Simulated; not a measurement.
# BaZrO₃: electron bands

BaZrO₃ (space group Pm3̄m, No. 221), a = 4.191 Å. These bands were calculated with the PBEsol functional (a plane-wave cutoff of 420 eV and 6 × 6 × 6 k-points). Zero is the top of the valence band.

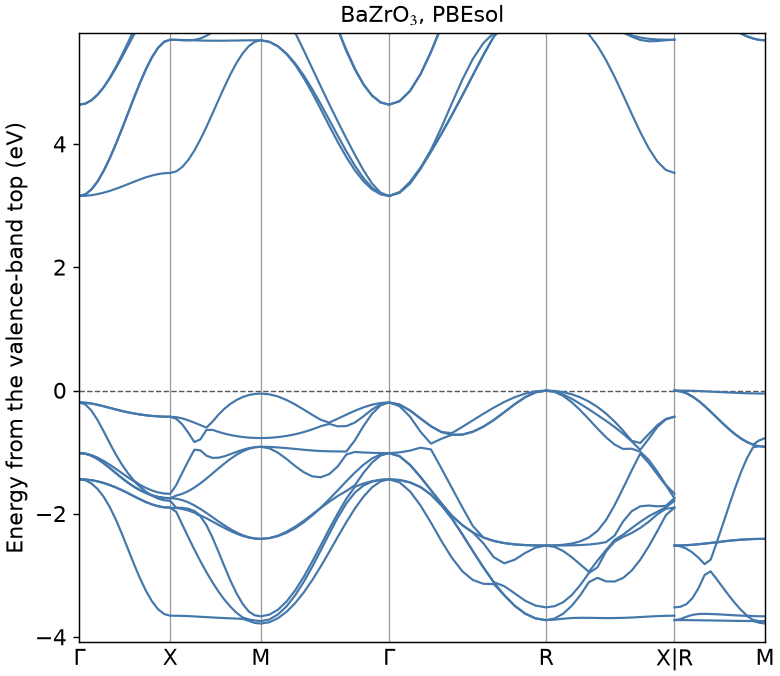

## Questions

1. Where on the path is the highest filled state?
2. Where does the lowest empty state lie?
3. Is the gap on this path direct, and how large is it?

## Answers

1. At R.
2. At Γ.
3. Indirect, 3.16 eV; the smallest vertical gap is 3.35 eV.

Gaps from PBEsol tend to fall short of measured ones, often by a third or more. Spin–orbit coupling isn't included.

Run time: 7.9 s on 2 threads of Arm Neoverse V2, shared host (SCF, bands and DOS, PBEsol, BaZrO3, 5 atoms, k-mesh 6×6×6, cutoff 420 eV, dense mesh 10×10×10).
